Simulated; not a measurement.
# C₂H₆F₂Sn: single points with varied inputs

Aim: run C₂H₆F₂Sn under a spread of inputs, and see what each costs and gives.

Method: the settings change from run to run; program: unnamed code, Gaussian basis.

**1. The molecule**

The structure was relaxed beforehand with PBE0-D4 in a triple-zeta def2 set. Sn takes a core potential in def2 sets; no spin-orbit term is included.

SMILES `C[CH2][SnH]([F])[F]`, 11 atoms, charge 0, spin multiplicity 1.

Atoms are counted from 1 here; the program's logs count them from 0.

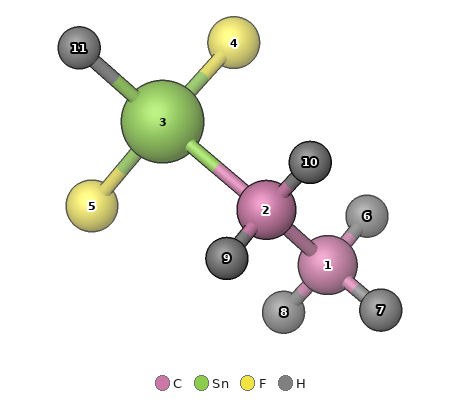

The geometry (carbon pink, tin green, fluorine yellow, hydrogen grey); atoms are numbered from 1 in the order of the file.

**2. revPBE0/def2-mTZVP**

Options: coordinates scaled by 0.92, D3(BJ) dispersion.

Input file in.yaml:

```yaml
crystal:
  periodic: [false, false, false]
  atoms:
    - {symbol: C, position_ang: [-1.305116, 0.318365, 0.117671]}
    - {symbol: C, position_ang: [-0.384864, -0.710381, -0.122547]}
    - {symbol: Sn, position_ang: [1.452230, -0.044020, -0.063337]}
    - {symbol: F, position_ang: [1.517139, 1.300929, -1.205454]}
    - {symbol: F, position_ang: [1.624618, 0.765848, 1.496117]}
    - {symbol: H, position_ang: [-1.229557, 1.048514, -0.567676]}
    - {symbol: H, position_ang: [-2.245211, -0.037426, 0.084207]}
    - {symbol: H, position_ang: [-1.166898, 0.733460, 1.021616]}
    - {symbol: H, position_ang: [-0.455384, -1.443586, 0.561276]}
    - {symbol: H, position_ang: [-0.518233, -1.128992, -1.026512]}
    - {symbol: H, position_ang: [2.771537, -0.855150, -0.276408]}
basis:
  gaussian: {orbitals: def2-mTZVP}
hamiltonian: {xc: {name: revPBE0}, dispersion: d3bj}
output: {forces: true}
```

The run is started by

```
> dft run in.yaml --threads 2 --pin off --events-out ev --progress --plain --max-ram 32768MiB --backend cpu
```

What it wrote (excerpt; [...] marks lines left out):

```text
Functional definition: revPBE0
  name "revPBE0"
  cite "Zhang & Yang, Phys. Rev. Lett. 80, 890 (1998) doi:10.1103/PhysRevLett.80.890"
  cite "Adamo & Barone, J. Chem. Phys. 110, 6158 (1999) doi:10.1063/1.478522"
  cite "Perdew, Burke & Ernzerhof, Phys. Rev. Lett. 77, 3865 (1996) doi:10.1103/PhysRevLett.77.3865"
[...]
1292 factors; integrals over basis functions are off by at most 1.2e-3 eV
[...]
mean field -13436.46106334 eV, -493.7808365174 hartree, gradient 1.9e-5 eV, S^2 0.000000; 0 other end points of the search recorded, 0 dependent functions left out
[...]
reference -13436.46110935 eV, -493.7808382083 hartree; 29, 29 occupied and 101, 101 virtual orbitals, 1292 factors
Total energy: -13436.95440696 eV, -493.7989665609 hartree
Atom 0 at    -1.305116     0.318365     0.117671 Å, force    -0.586597     0.437398     0.109911 eV/Å
Atom 1 at    -0.384864    -0.710381    -0.122547 Å, force     0.878488    -0.670586    -0.167040 eV/Å
Atom 2 at     1.452230    -0.044020    -0.063337 Å, force     0.682689    -5.144284    -1.045982 eV/Å
Atom 3 at     1.517139     1.300929    -1.205454 Å, force     0.262084     5.051683    -4.240493 eV/Å
Atom 4 at     1.624618     0.765848     1.496117 Å, force     0.661576     3.061020     5.810835 eV/Å
Atom 5 at    -1.229557     1.048514    -0.567676 Å, force     0.122843     2.916543    -2.554109 eV/Å
Atom 6 at    -2.245211    -0.037426     0.084207 Å, force    -3.676891    -1.158215    -0.084601 eV/Å
Atom 7 at    -1.166898     0.733460     1.021616 Å, force     0.359929     1.725336     3.455298 eV/Å
Atom 8 at    -0.455384    -1.443586     0.561276 Å, force    -0.431793    -2.924328     2.480772 eV/Å
Atom 9 at    -0.518233    -1.128992    -1.026512 Å, force    -0.663043    -1.765848    -3.366789 eV/Å
Atom 10 at     2.771537    -0.855150    -0.276408 Å, force     2.390715    -1.528719    -0.397800 eV/Å
Dipole moment:    -0.293946    -0.641111    -0.115292 e Å
```

Wall time 6.5 s (2 threads, shared host); peak memory 0.36 GiB.

Largest force 6.601 eV/Å, dipole 3.43 D.

**3. B97M-V/STO-3G**

Set apart from the defaults: coordinates scaled by 1.05.

Input file in.yaml:

```yaml
crystal:
  periodic: [false, false, false]
  atoms:
    - {symbol: C, position_ang: [-1.489535, 0.363351, 0.134298]}
    - {symbol: C, position_ang: [-0.439247, -0.810761, -0.139864]}
    - {symbol: Sn, position_ang: [1.657437, -0.050241, -0.072287]}
    - {symbol: F, position_ang: [1.731517, 1.484756, -1.375790]}
    - {symbol: F, position_ang: [1.854184, 0.874065, 1.707525]}
    - {symbol: H, position_ang: [-1.403299, 1.196673, -0.647891]}
    - {symbol: H, position_ang: [-2.562470, -0.042714, 0.096106]}
    - {symbol: H, position_ang: [-1.331786, 0.837101, 1.165975]}
    - {symbol: H, position_ang: [-0.519732, -1.647571, 0.640587]}
    - {symbol: H, position_ang: [-0.591461, -1.288523, -1.171562]}
    - {symbol: H, position_ang: [3.163168, -0.975986, -0.315466]}
basis:
  gaussian: {orbitals: STO-3G}
hamiltonian: {xc: {name: B97M-V}}
output: {forces: true}
```

The command is unchanged.

What it wrote (excerpt; [...] marks lines left out):

```text
Functional definition: B97M-V
  name "B97M-V"
  cite "Mardirossian & Head-Gordon, J. Chem. Phys. 142, 074111 (2015) doi:10.1063/1.4907719"
  cite "Becke, J. Chem. Phys. 107, 8554 (1997) doi:10.1063/1.475007"
  cite "Vydrov & Van Voorhis, J. Chem. Phys. 133, 244103 (2010) doi:10.1063/1.3521275"
  # Of w^i u^j: cxij and so on, Table III.
[...]
  gx(w, u) = cx00 + cx01*u + cx02*u^2 + (cx10 + cx11*u)*w
  gss(w, u) = css00 + css02*u^2 + css10*w + (css32*w^3 + css42*w^4)*u^2
  gos(w, u) = cos00 + cos01*u + cos03*u^3 + cos10*w + cos32*w^3*u^2
[...]
      + integral(e_c_pw_mod_opposite_spin*gos(b97_w_opposite, b97_u_opposite)) + vv10(b, c)
734 factors; integrals over basis functions are off by at most 3.5e-5 eV
[...]
mean field -169817.70501714 eV, -6240.6855528054 hartree, gradient 4.1e-5 eV, S^2 0.000000; 0 other end points of the search recorded, 0 dependent functions left out
[...]
Atom 1 at    -0.439247    -0.810761    -0.139864 Å, force     0.873367    -0.430911    -0.119940 eV/Å
Atom 2 at     1.657437    -0.050241    -0.072287 Å, force     0.784906     1.838007     0.332418 eV/Å
Atom 3 at     1.731517     1.484756    -1.375790 Å, force    -0.101282    -1.737588     1.478643 eV/Å
Atom 4 at     1.854184     0.874065     1.707525 Å, force    -0.240558    -1.045396    -2.016079 eV/Å
Atom 5 at    -1.403299     1.196673    -0.647891 Å, force    -0.074212    -1.339654     1.160538 eV/Å
Atom 6 at    -2.562470    -0.042714     0.096106 Å, force     1.623549     0.663319     0.067492 eV/Å
Atom 7 at    -1.331786     0.837101     1.165975 Å, force    -0.181976    -0.797517    -1.574141 eV/Å
Atom 8 at    -0.519732    -1.647571     0.640587 Å, force    -0.269816     1.341867    -1.217031 eV/Å
Atom 9 at    -0.591461    -1.288523    -1.171562 Å, force    -0.156152     0.773083     1.652867 eV/Å
Atom 10 at     3.163168    -0.975986    -0.315466 Å, force    -1.884008     0.784108     0.230119 eV/Å
Dipole moment:    -0.072983    -0.340336    -0.064465 e Å
```

Wall time 13 s (2 threads, shared host).

Largest force 2.284 eV/Å, dipole 1.70 D.

**4. wB97X/def2-TZVPD**

This run has multiplicity 3, a grid of angular degree 23, the search for lower states set to light.

Input file in.yaml:

```yaml
crystal:
  periodic: [false, false, false]
  atoms:
    - {symbol: C, position_ang: [-1.418605, 0.346049, 0.127903]}
    - {symbol: C, position_ang: [-0.418330, -0.772153, -0.133204]}
    - {symbol: Sn, position_ang: [1.578511, -0.047848, -0.068844]}
    - {symbol: F, position_ang: [1.649064, 1.414054, -1.310276]}
    - {symbol: F, position_ang: [1.765889, 0.832443, 1.626214]}
    - {symbol: H, position_ang: [-1.336475, 1.139689, -0.617039]}
    - {symbol: H, position_ang: [-2.440447, -0.040680, 0.091529]}
    - {symbol: H, position_ang: [-1.268367, 0.797239, 1.110452]}
    - {symbol: H, position_ang: [-0.494983, -1.569115, 0.610083]}
    - {symbol: H, position_ang: [-0.563296, -1.227165, -1.115774]}
    - {symbol: H, position_ang: [3.012541, -0.929511, -0.300444]}
basis:
  gaussian: {orbitals: def2-TZVPD, final_grid: {core_spheres: 8, valence_spheres: 7, degree: 23}}
magnetization: {spin_polarized: true, initial_magnetization: 2}
hamiltonian: {xc: {name: wB97X}}
scf: {lower_state_search: light}
```

The command is unchanged.

What it wrote (excerpt; [...] marks lines left out):

```text
Functional definition: wB97X
  name "wB97X"
  cite "Chai & Head-Gordon, J. Chem. Phys. 128, 084106 (2008) doi:10.1063/1.2834918"
  cite "Becke, J. Chem. Phys. 107, 8554 (1997) doi:10.1063/1.475007"
[...]
  # The coefficients of nought are those of the uniform gas.
[...]
      + exact_x_lr(omega)
[...]
      + integral(e_c_pw_opposite_spin*poly(b97_u_opposite, 1, cos1, cos2, cos3, cos4))
1497 factors; their error is unknown
526 factors; integrals over basis functions are off by at most 2.4e-5 eV
[...]
mean field -13435.69487017 eV, -493.7526794378 hartree, gradient 4.4e-5 eV, S^2 2.009368; 4 other end points of the search recorded, 0 dependent functions left out
reference -13435.69484686 eV, -493.7526785810 hartree; 30, 28 occupied and 234, 236 virtual orbitals, 1497 factors
Total energy: -13435.69484686 eV, -493.7526785810 hartree
```

It took 86 s on 2 threads, shared host; peak memory 1.7 GiB.

⟨S²⟩ 2.009.

**5. r2SCAN50/def2-SVPD**

Set apart from the defaults: charge -1, multiplicity 2, relativity set to none, high accuracy.

Changes to in.yaml since step 4:

```diff
@@ -15,5 +15,6 @@
 basis:
-  gaussian: {orbitals: def2-TZVPD, final_grid: {core_spheres: 8, valence_spheres: 7, degree: 23}}
-magnetization: {spin_polarized: true, initial_magnetization: 2}
-hamiltonian: {xc: {name: wB97X}}
-scf: {lower_state_search: light}
+  gaussian: {orbitals: def2-SVPD}
+total_charge: -1
+magnetization: {spin_polarized: true, initial_magnetization: 1}
+hamiltonian: {xc: {name: r2SCAN50}, pseudopotentials: {relativity: none}}
+accuracy: high
```

Launched as before.

What it wrote (excerpt; [...] marks lines left out):

```text
Functional definition: r2SCAN50
  name "r2SCAN50"
  cite "Bursch, Neugebauer, Ehlert & Grimme, J. Chem. Phys. 156, 134105 (2022) doi:10.1063/5.0086040"
  cite "Furness, Kaplan, Ning, Perdew & Sun, J. Phys. Chem. Lett. 11, 8208 (2020) doi:10.1021/acs.jpclett.0c02405"
  cite "Furness, Kaplan, Ning, Perdew & Sun, J. Phys. Chem. Lett. 11, 9248 (2020) doi:10.1021/acs.jpclett.0c03077"
  parent r2scan
[...]
3532 factors; integrals over basis functions are off by at most 3.2e-9 eV
[...]
mean field -13427.36700920 eV, -493.4466361917 hartree, gradient 4.4e-8 eV, S^2 0.756577; 6 other end points of the search recorded, 0 dependent functions left out
reference -13427.36701217 eV, -493.4466363012 hartree; 30, 29 occupied and 136, 137 virtual orbitals, 3532 factors
Total energy: -13427.36701217 eV, -493.4466363012 hartree
```

Run time: 5.2 min. Hardware: 2 threads, shared host; peak memory 1.6 GiB.

⟨S²⟩ 0.757.

**6. MP2/x2c-TZVPPall**

This run has the search for lower states set to full.

Changes to in.yaml since step 5:

```diff
@@ -15,6 +15,6 @@
 basis:
-  gaussian: {orbitals: def2-SVPD}
-total_charge: -1
-magnetization: {spin_polarized: true, initial_magnetization: 1}
-hamiltonian: {xc: {name: r2SCAN50}, pseudopotentials: {relativity: none}}
-accuracy: high
+  gaussian: {orbitals: x2c-TZVPPall}
+hamiltonian: {xc: {name: HF}}
+correlation: {method: mp2}
+scf: {lower_state_search: full}
+output: {forces: true}
```

The command is unchanged.

What it wrote (excerpt; [...] marks lines left out):

```text
Functional definition: HF
  name "HF"
  cite "Fock, Z. Phys. 61, 126 (1930) doi:10.1007/BF01340294"
  parent pbe
[...]
1816 factors; integrals over basis functions are off by at most 1.2e-3 eV
[...]
mean field -175578.48862530 eV, -6452.3904456056 hartree, gradient 4.5e-6 eV, S^2 0.000000; 0 other end points of the search recorded, 0 dependent functions left out
22 core orbitals not correlated: weight in the atoms' cores, before any rotation towards them, 1.000 or more for the frozen orbitals, at most 0.000 for the correlated occupied ones
reference -175578.48862530 eV, -6452.3904456056 hartree; 21, 21 occupied and 225, 225 virtual orbitals, 1816 factors
second order -32.71119950 eV of doubles, -0.00000000 eV of singles
[...]
Total energy: -175611.19982480 eV, -6453.5925600149 hartree
Relativity: scalar
Atom 0 at    -1.418605     0.346049     0.127903 Å, force    -0.197835     0.211700     0.049806 eV/Å
Atom 1 at    -0.418330    -0.772153    -0.133204 Å, force     0.286536    -0.185532    -0.047894 eV/Å
Atom 2 at     1.578511    -0.047848    -0.068844 Å, force     0.021463    -0.216448    -0.044060 eV/Å
Atom 3 at     1.649064     1.414054    -1.310276 Å, force     0.000570    -0.013765     0.017939 eV/Å
Atom 4 at     1.765889     0.832443     1.626214 Å, force    -0.001256    -0.005886    -0.021653 eV/Å
Atom 5 at    -1.336475     1.139689    -0.617039 Å, force     0.010500    -0.098290     0.080535 eV/Å
Atom 6 at    -2.440447    -0.040680     0.091529 Å, force     0.135409     0.038699     0.002357 eV/Å
Atom 7 at    -1.268367     0.797239     1.110452 Å, force     0.002962    -0.059985    -0.112445 eV/Å
Atom 8 at    -0.494983    -1.569115     0.610083 Å, force     0.010472     0.097928    -0.077294 eV/Å
Atom 9 at    -0.563296    -1.227165    -1.115774 Å, force     0.017929     0.061177     0.107588 eV/Å
Atom 10 at     3.012541    -0.929511    -0.300444 Å, force    -0.286750     0.170402     0.045122 eV/Å
Dipole moment:    -0.343344    -0.765719    -0.138015 e Å
```

Run time: 72 s. Hardware: 2 threads, shared host; peak memory 1 GiB.

Largest force 0.345 eV/Å, dipole 4.08 D.

[end of part 1 of 2]
